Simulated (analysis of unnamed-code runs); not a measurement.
# Aligning the potential for H_i in Li₂O, charge +1

An H interstitial, placed at a bond centre next to O in Li₂O (Fm3̄m), in a supercell of 81 atoms by PBEsol in GPAW. The plot shows how the electrostatic potential at each atom differs from that in the perfect host once the defect carries the charge +1, beside the potential of a point charge in the host's dielectric, repeated with the cell.

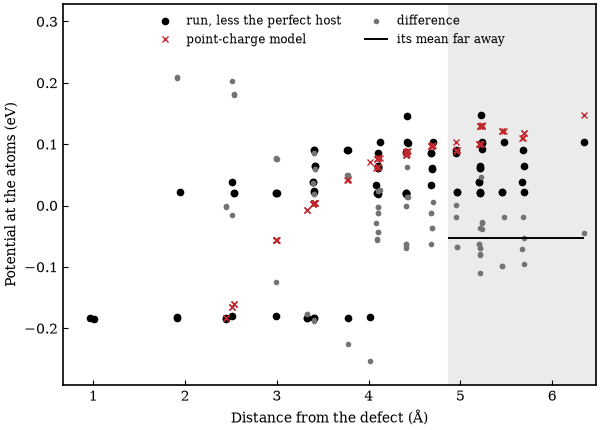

Near the defect the model needn't fit, since the charge is spread out and the atoms there have moved; far away the two should differ by a constant alone. The shaded range begins at 4.9 Å, the radius of the largest sphere that fits into the cell around the defect. Over the 24 atoms there the difference averages −0.053 eV, with a spread of 0.035 eV. The correction to the formation energy is the model's energy plus the charge times that shift: 0.32 + (+1) × (−0.05) = 0.27 eV. The marks of five atoms near the defect lie partly outside the plot.

Unless a measurement is named, the values are calculated.

Measured cost of this study's runs, whether or not they are used above (GPAW, relaxation, PBEsol, Li54HO27, 82 atoms, cutoff 550 eV), all on 4 MPI ranks of Arm Neoverse V1, shared host:

| charge | wall time |
| --- | --- |
| -1 | 34 min |
| +1 | 12 min |
| 0 | 9.6 min |
